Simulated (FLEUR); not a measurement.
```
Ge Ga
1.0
     5.79569    0.00000    0.00000
     0.00000    0.00000   -5.79569
     0.00000    5.79569    0.00000
Ge Ga
4 4
Direct
  0.50000 0.50000 0.00000
  0.00000 0.50000 0.50000
  0.00000 0.00000 0.00000
  0.50000 0.00000 0.50000
  0.25000 0.75000 0.25000
  0.75000 0.75000 0.75000
  0.75000 0.25000 0.25000
  0.25000 0.25000 0.75000
```

Space group F-43m; a structure from a database of computed crystals, not necessarily the ambient phase.

All numbers below come from Kohn-Sham DFT of a periodic cell, PBEsol, all-electron (FLEUR).

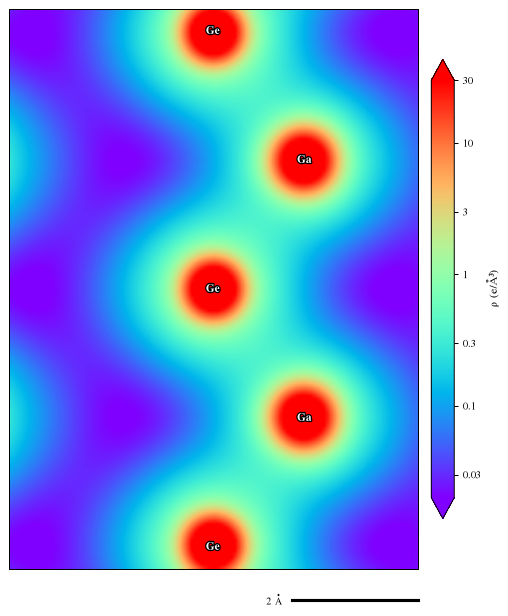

GaGe. Electron density on the (110) plane of the conventional cell.

The calculation treats all electrons.

Interpret the plot.

Answer. The section cuts through Ge and Ga sites. Ga–Ge (2.51 Å): ρ at the midpoint is about 0.4 e/Å³. Between the atoms the lowest density in this plane is 0.02 e/Å³.

Time and hardware: the PBEsol band structure behind this (2 atoms in its input) took 65 s of wall time on one thread of Intel Xeon 6975P-C (Granite Rapids). Command: `inpgen -f crystal.txt -profile fastHighL; fleur_MPI; fleur_MPI (bands)`. The host was shared with other jobs.
